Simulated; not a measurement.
System: LiMnF$_{3}$.

Space group R-3c; the calculation finds a residual pressure of about −4 GPa at this fixed cell; spin-polarised. Net moment 10.0 μB in the 10-atom cell of the calculation; other magnetic orders weren't tried. Another magnetic order may lie lower. The cell comes from a database of computed structures, not from a measurement.

Input file:

```
crystal:
  lattice:
    - [-2.6988699008, 4.6745797911, 0.0]
    - [-5.3977398016, 0.0, 0.0]
    - [-2.6988699008, 1.5581932637, 4.9268236575]
  atoms:
    - { symbol: Li, position: [0.25, 0.25, 0.25] }
    - { symbol: Li, position: [0.75, 0.75, 0.75] }
    - { symbol: Mn, position: [0.5, 0.5, 0.5], spin: -4.0 }
    - { symbol: Mn, position: [0.0, 0.0, 0.0], spin: -4.0 }
    - { symbol: F, position: [0.097497, 0.75, 0.75] }
    - { symbol: F, position: [0.25, 0.597497, 0.25] }
    - { symbol: F, position: [0.597497, 0.902503, 0.25] }
    - { symbol: F, position: [0.402503, 0.097497, 0.75] }
    - { symbol: F, position: [0.75, 0.402503, 0.75] }
    - { symbol: F, position: [0.902503, 0.25, 0.25] }
magnetization:
  spin_polarized: true
basis:
  ecutwfc: 500
  fft_grid_basis: typed
kpoints:
  mp_grid: { grid: [6, 6, 6] }
hamiltonian:
  xc: r2scan
  pseudopotentials: { kind: paw }
scf:
  occupations: { method: gaussian, width: 0.05 }
output:
  forces: true
  stress: true
  eigenvalues: true
  bader: true
  write_density: true
  volumetric_format: npy
  populations: true
  elf: true
```

Launched as:

```sh
dft run input.yaml --threads 2 --pin off --max-ram 4096MiB --backend cpu --events-out ev --progress --plain --runs-dir out
```

The picture shows the conventional cell (a = 5.40 Å, b = 5.40 Å, c = 14.78 Å, α = 90.00°, β = 90.00°, γ = 120.00°).

Computed with DFT r2SCAN, scalar-relativistic, plane waves, PAW.

### Predict the deformation density (crystal less neutral atoms): where will charge gather?

F–Li (1.88 Å): Δρ is +0.08 e/Å³ at the midpoint (close to a masked core, so read it with care).
F–Mn (2.15 Å): Δρ is −0.013 e/Å³ at the midpoint (close to a masked core, so read it with care).
Li–Mn (3.35 Å): Δρ is −0.009 e/Å³ at the midpoint.
Over the whole cell, outside the masked cores, the largest gain lies at the edge of the masked core of F, and the largest loss, 0.07 e/Å³, lies 1.0 Å from a manganese nucleus and 1.7 Å from a fluorine one.
In all about 0.23 e an atom is rearranged against the free atoms.
Bader charges: Li +0.92, Mn +1.64 and F −0.85 e.

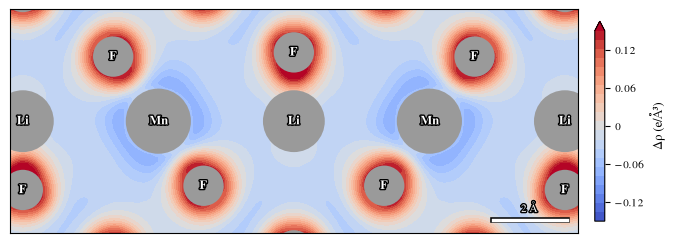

Computed deformation density: a map on the (11̄0) plane of the conventional cell, with grey discs over the atomic cores.

Cores are masked to 0.8 Å (Li), 0.9 Å (Mn) and 0.6 Å (F).

In a PAW calculation such maps are meaningful between the atoms, not at the nuclei.

Caution: this solution isn't shown to be the electronic ground state.

The run behind this (10 atoms in its input) needed 2.5 min of wall time on 2 threads of Arm Neoverse N1, with a peak memory of 0.95 GiB. The host was shared, and the program was a development build.
